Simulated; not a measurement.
# SnP: single-point calculation

System: SnP (I4mm, 2 atoms in the cell).
Method: DFT PBE, scalar-relativistic, plane waves, PAW, no spin polarisation.

The structure derives from an entry of the Crystallography Open Database. It belongs to a series of runs on one base structure; here: band edges of the strained film's bulk. Figures and captions count atoms from 1; the log counts them from 0 in places.

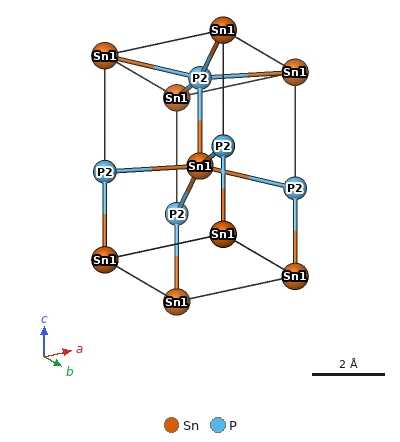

**Figure 1.** The structure (ball-and-stick view of the cell 2 times as large as that of the calculation, set on its symmetry axes, seen at an oblique angle; atoms are numbered from 1 in the order of the input). An atom can appear more than once, as a periodic image. Near neighbours in the periodic cell (some may lie outside the picture): Sn has 5 P at 2.63 to 2.77 Å; P has 5 Sn at 2.63 to 2.77 Å.

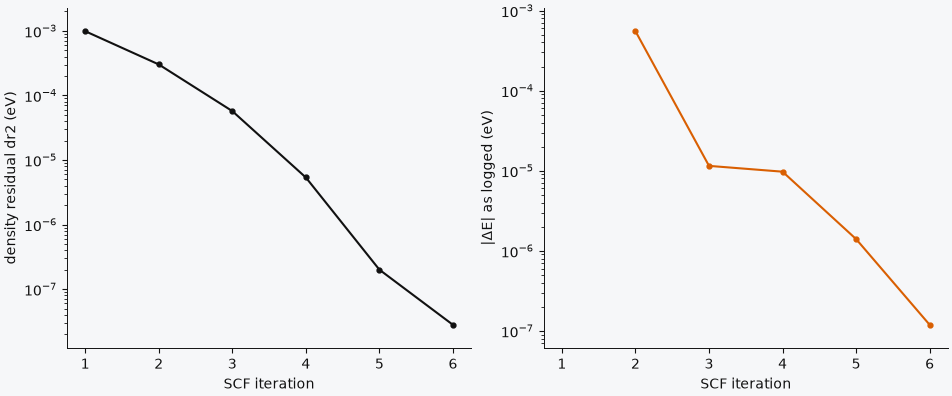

**Figure 2.** Convergence of the self-consistent field: density residual dr2 and size of the energy change against the SCF iteration. The residual falls at every step.

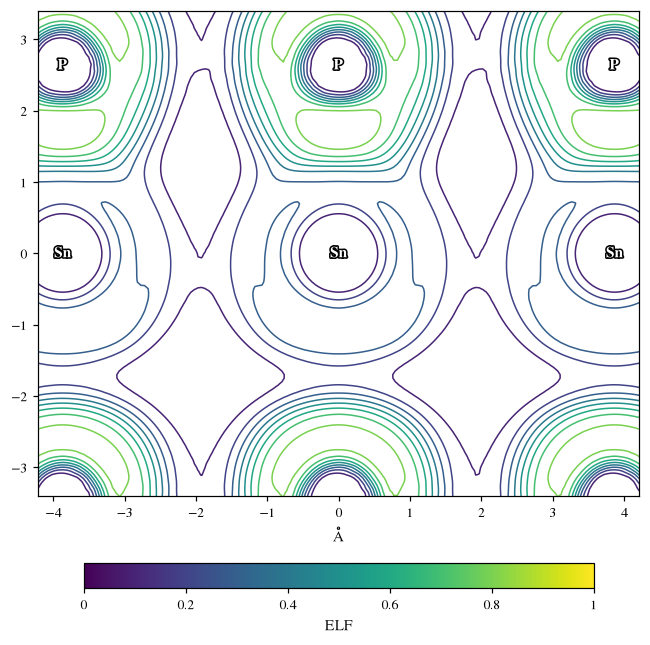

**Figure 3.** ELF on the (100) plane of the conventional cell. The section cuts through Sn and P sites. Sn–P (2.63 Å): the ELF is about 0.65 at the midpoint. In a PAW calculation such maps are meaningful between the atoms, not at the nuclei.

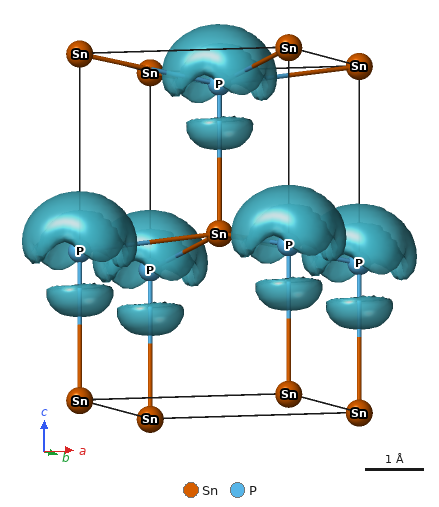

**Figure 4.** Isosurface of the ELF at 0.8 (cyan), seen at an oblique angle. Only the valence region is drawn (cores and ρ < 0.01 e/Å³ removed). Sticks mark near contacts. The outline is the cell set on symmetry axes. Along the contacts the grid gives the following. Sn–P (2.63 Å): the ELF is about 0.65 at the midpoint. Sn–P (2.77 Å): the ELF is about 0.55 at the midpoint.

The input and output of the run follow.

**Input**
```yaml
crystal:
  lattice:
    - [3.8677060762, 0.0, 0.0]
    - [0.0, 3.8677060762, 0.0]
    - [-1.9338530381, 1.9338530381, 3.050399518]
  atoms:
    - { symbol: Sn, position: [-0.0018337809, 0.0018337809, -0.0036675617] }
    - { symbol: P, position: [0.4298337809, 0.5701662191, 0.8596675617] }
basis:
  ecutwfc: 420
kpoints:
  mp_grid: { grid: [9, 9, 11] }
hamiltonian:
  xc: pbe
scf:
  occupations: { method: gaussian, width: 0.1 }
output:
  forces: true
  stress: true
  eigenvalues: true
  write_density: true
  write_potential: true
  elf: true
  volumetric_format: npy
```

Command:
```bash
dft run input.yaml --threads 2 --pin off --max-ram 5120MiB --backend cpu --events-out ev --progress --plain --runs-dir out
```

**What the program printed**
```
Warning: crystal.symmetry: narrowed to the stabiliser of the k-point mesh — unitary ops 8 → 2; excluded 6 operations that carry a point of the 9×9×11 mesh (shift [0, 0, 0]) off the mesh (the run samples exactly the mesh kpoints.mp_grid names, as under crystal.symmetry.detect: false, and its converged state has the mesh's symmetry, not the crystal's; ε∞, the Born charges and the force constants of a linear response (`dielectric:` by the response, `phonons.method: dfpt`) are averaged over those of the crystal's operations that the state keeps within a tolerance, where `mesh_tensors`, `unaveraged_element` or `gamma_mean_max_change_ev_ang2` stands beside them; a row that `dielectric.field_direction` solves alone is averaged likewise, with nothing beside; a Γ-centred mesh of equal divisions is mapped onto itself by every operation and keeps the whole group, as does a half-shifted one under kpoints.further_shifts: images)
Engine: dft, x86_64-unknown-linux-gnu
Pseudopotentials: kind: paw
Pseudopotential: Sn, paw, valence charge 14, recommended cutoff 420 eV (normal), Sn.paw
Pseudopotential: P, paw, valence charge 5, recommended cutoff 420 eV (normal), P.paw
Functional definition: PBE
  parameter kappa = 0.804
  parameter beta = 0.06672455060314922
  exchange = pbe_x(kappa = kappa, mu = beta*pi^2/3)
  correlation = pbe_c(beta = beta)
Crystal: 2 atoms, lattice volume = 45.631 Å³
Basis set: ecut = 420 eV, 919 PW (Γ), exchange–correlation on 54×54×60 points (8 copies of the dense FFT grid, shifted against one another)
Bands: 14, of which v1, the nominal top of the filled ones, is band 10 counted from 1 (9 counted from 0)
Symmetry: 2 space group operations
k-points: 250 of 891 (time reversal used)
Non-local potential: Sn, projectors of the file, l = 0: 2, l = 1: 2, l = 2: 2, l = 3: 2
Non-local potential: P, projectors of the file, l = 0: 2, l = 1: 2, l = 2: 2
PAW form: soft (Blöchl's): semilocal exchange-correlation on the pseudo side does not see the compensation charge
PAW one-centre angular grid: Sn, 590 points (default); XC on 64 Gauss nodes
PAW one-centre angular grid: P, 110 points (default); XC on 64 Gauss nodes
Initial density: superposition of atomic densities (neutral atoms: chi_scale 0, normalization atom), corrected by the library's trained network
Initial wavefunctions: pseudopotential atomic-orbital guess
Functional: x = pbe(κ = 0.804, μ = 0.2195149727645171), c = pbe(β = 0.06672455060314922)
SCF iter   1: F=—  HF=-6779.939160 eV  |F-HF|=—  |Δ(HF+E_count)|=         —  Δρ=1.63e-3  dr2=9.88e-4  ethr=1.77e-3  ⟨swp⟩=5.9  Hψ=21479  notcnv=0
preconditioner: auto → Kerker (q_TF=auto, 2.358 Å⁻¹)  [metal: Δε(μ)=0.036 eV  Ē_g=18.257 eV  σ=0.100 eV  W_gap=0.20  n_scr=14 (ndim 8)  ℏωp=24.0 eV  f_vac=0.000  D(μ)=0.55/eV (n_scr^D=0)]
SCF iter   2: F=—  HF=-6779.938608 eV  |F-HF|=—  |Δ(HF+E_count)|=   5.53e-4  Δρ=8.69e-4  dr2=3.02e-4  ethr=5.20e-6  ⟨swp⟩=2.4  Hψ=8078  notcnv=0  defer=2
SCF iter   3: F=—  HF=-6779.938596 eV  |F-HF|=—  |Δ(HF+E_count)|=   1.15e-5  Δρ=3.68e-4  dr2=5.72e-5  ethr=1.59e-6  ⟨swp⟩=2.6  Hψ=5994  notcnv=0  defer=2
SCF iter   4: F=—  HF=-6779.938606 eV  |F-HF|=—  |Δ(HF+E_count)|=   9.73e-6  Δρ=1.30e-4  dr2=5.36e-6  ethr=3.01e-7  ⟨swp⟩=2.0  Hψ=4453  notcnv=0  defer=2
SCF iter   5: F=—  HF=-6779.938604 eV  |F-HF|=—  |Δ(HF+E_count)|=   1.40e-6  Δρ=1.91e-5  dr2=2.00e-7  ethr=2.82e-8  ⟨swp⟩=2.0  Hψ=5908  notcnv=0  defer=2
SCF iter   6: F=-6779.938605 eV  HF=-6779.938605 eV  |F-HF|=1.38e-8  |Δ(HF+E_count)|=   1.19e-7  Δρ=8.72e-6  dr2=2.80e-8  ethr=5.26e-10  ⟨swp⟩=12.4  Hψ=26909  notcnv=0
SCF 1 converged in 6 iterations: F = -6779.938605 eV  dr2 = 2.80e-8
  greatest PAW one-centre occupation: 0.992 electrons in one spin orbital (limit 2), on the Sn atom at site 0 (counted from 0), in its partial waves of l = 2
SCF converged after 6 iterations
Free energy (F): -6779.938605 eV
Harris-Foulkes:  -6779.938605 eV  (|F-HF|=1.38e-8)
Internal energy: -6779.935869 eV  (E = F + TS)
E sigma→0 (E₀):  -6779.937237 eV
Entropy (-TS):   -0.002735 eV (-1.368 meV/atom)
Fermi energy:    9.569359 eV
--- Per-component energies (eV) ---
  E_band       = -83.888611
  E_kinetic    = 255.567169
  E_local      = -1010.111166  (includes V_loc(G=0)·N_el)
  E_nonlocal   = 1.808703
  E_hartree    = 594.414426
  E_xc         = -443.394534
  E_vxc        = -156.038690  (∫ρ·V_xc dr)
  E_paw        = -4706.429482  (= ΣΔE_a)
  E_vpaw       = -363.950187  (= ΣTr[D̂ρ^β])
  E_aug_tail   = 0.000003  (compensation charges beyond the density's cutoff)
  E_ewald      = -1471.790988
  E_smearing   = -0.002735  (= −TS)
  E_closure    = 0.000000  (closes the sum)
  Σ components = -6779.938605   (vs F -6779.938605, Δ=0.00e0)
--- Forces (eV/Å), atoms counted from 1 ---
  atom   1  Sn     0.00193095    -0.00193095     0.00247628
  atom   2  P     -0.00193004     0.00193004    -0.00249914
  max |Σ_I F_I| component: 2.29e-5 eV/Å
--- Stress (GPa, compression-positive) ---
       -0.008072      -0.141632       0.027570
       -0.141632      -0.008072      -0.027570
        0.027570      -0.027570       0.023876
  P = ⅓ Tr σ = 0.0026 GPa (0.026 kbar)
--- Band table (eV; the first three rows and the last of 250) ---
  k-point 0: bands = ["-12.1085", "-12.1054", "-12.0938", "-12.0829", "-12.0825", "-3.4257", "7.3498", "7.9886", "7.9899", "8.4852", "13.2863", "14.1891", "14.1898", "14.7210"]
  k-point 1: bands = ["-12.1108", "-12.1062", "-12.0931", "-12.0806", "-12.0803", "-3.3129", "6.5644", "7.8218", "7.8232", "9.1902", "12.3492", "14.3479", "14.4249", "14.4255"]
  k-point 2: bands = ["-12.1171", "-12.1083", "-12.0911", "-12.0745", "-12.0742", "-2.9806", "5.4942", "7.4245", "7.4258", "8.9946", "12.2530", "13.6672", "15.0215", "15.0221"]
  k-point 249: bands = ["-12.1453", "-12.0921", "-12.0868", "-12.0667", "-12.0496", "-0.3569", "2.9391", "4.0138", "5.5525", "7.8550", "12.5793", "13.5086", "15.9866", "18.2729"]
```

**Summary**

```csv
quantity,value
outcome,converged
space group (tolerance 0.01 Å),I4mm (107)
electrons treated,19
free energy,−6779.9386 eV
Fermi energy,9.569 eV
gap on the k-point mesh,none (metallic)
pressure,0.00 GPa
largest force (length of the vector),0.004 eV/Å
hardware,"2 threads of AMD EPYC (Zen 5), 32 GiB of memory available, shared host"
wall time,2.8 s (CPU time 5.5 s)
peak memory,0.54 GiB
```

**Remarks**

The program warns: the k-point mesh lowers the symmetry that the run can use.
